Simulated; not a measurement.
# Magnetic orders of RbMnF₃

RbMnF₃ in the cubic space group Pm3̄m, with a = 4.232 Å. Several collinear patterns were run to self-consistency, and a Heisenberg model was made from the exchange couplings of one of them. Level: PBEsol+U, with U = 4 eV on Mn d.

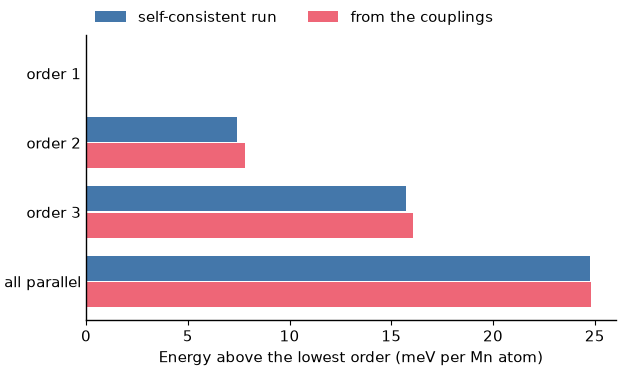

The table tells how many Mn neighbours at a given distance are antiparallel, for the strongest couplings that tell these orders apart (J in meV). Turning one neighbour from parallel to antiparallel adds 2J to the energy per atom.

```
       order  of 6 at 4.23 Å (J = −2.07)  of 12 at 5.99 Å (J = −0.03)  self-consistent (meV)  from couplings (meV)
     order 1                           6                            0                   0.00                  0.00
     order 2                           4                            8                   7.40                  7.81
     order 3                           2                            8                   15.7                  16.1
all parallel                           0                            0                   24.7                  24.8
```

Of the four collinear orders, order 1 is lowest, 7.40 meV under order 2. By the couplings that comes mainly from the neighbours at 4.23 Å, of which 6 point the other way in order 1 and 4 in order 2. The parallel order costs the most, 24.7 meV. Other patterns weren't tried. The couplings were taken from small rotations of the moments in the lowest state alone, yet they place the other orders to within 0.41 meV. The measured Néel temperature is about 83.5 K (arXiv:2110.13026). The cell is a computed one from the Materials Project, not a measured one.

Measured cost of the runs behind these results (PBEsol+U, spin-polarised, RbMnF3, cutoff 420 eV), all on 4 threads of Intel Xeon Platinum 8488C (Sapphire Rapids), shared host:

| run | atoms | k-mesh | wall time |
| --- | --- | --- | --- |
| SCF | 5 | 6×6×6 | 7.3 s |
| SCF | 10 | 3×6×6 | 1.9 s |
| SCF | 10 | 6×3×6 | 3.6 s |
| SCF | 10 | 6×6×3 | 2.9 s |
| SCF, exchange couplings and bands, from a saved state | 10 | 3×6×6 | 46 s |

Each time is that of one step. Some steps read the files of earlier runs, which need not all be listed here.
